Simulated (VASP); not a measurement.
# Bands of CdS along high-symmetry lines

Greenockite (CdS) (space group P6₃mc, No. 186); a = 4.137 Å and c = 6.714 Å. The bands below were taken from a TB-mBJ calculation with spin–orbit coupling by VASP (a plane-wave cutoff of 350 eV and 6 × 6 × 4 k-points). Dots are the computed points. Zero is the top of the valence band.

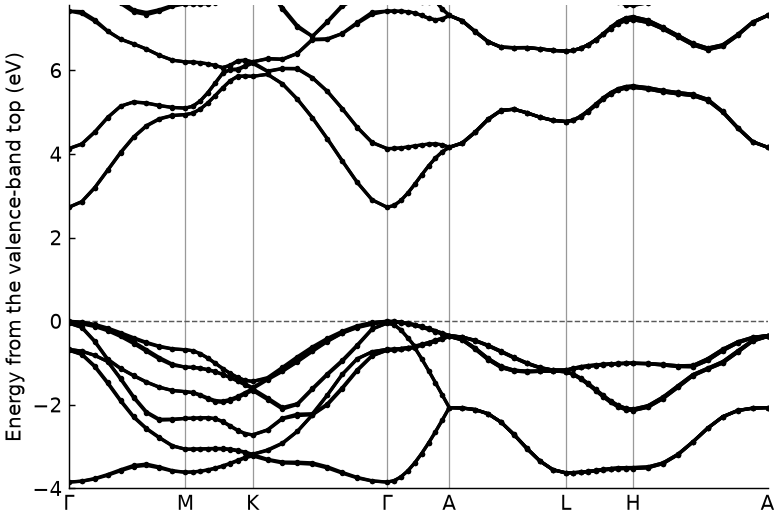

**Where on the path does the valence band peak?** At Γ.

**Where is the bottom of the conduction band?** At Γ.

**Is the gap on this path direct, and how large is it?** Direct, 2.73 eV.

Run time: 3 min on 8 MPI ranks of AMD EPYC 9R45 (Zen 5), shared host (VASP, SCF and bands, TB-mBJ, spin-orbit, CdS, 4 atoms, k-mesh 6×6×4, cutoff 350 eV).
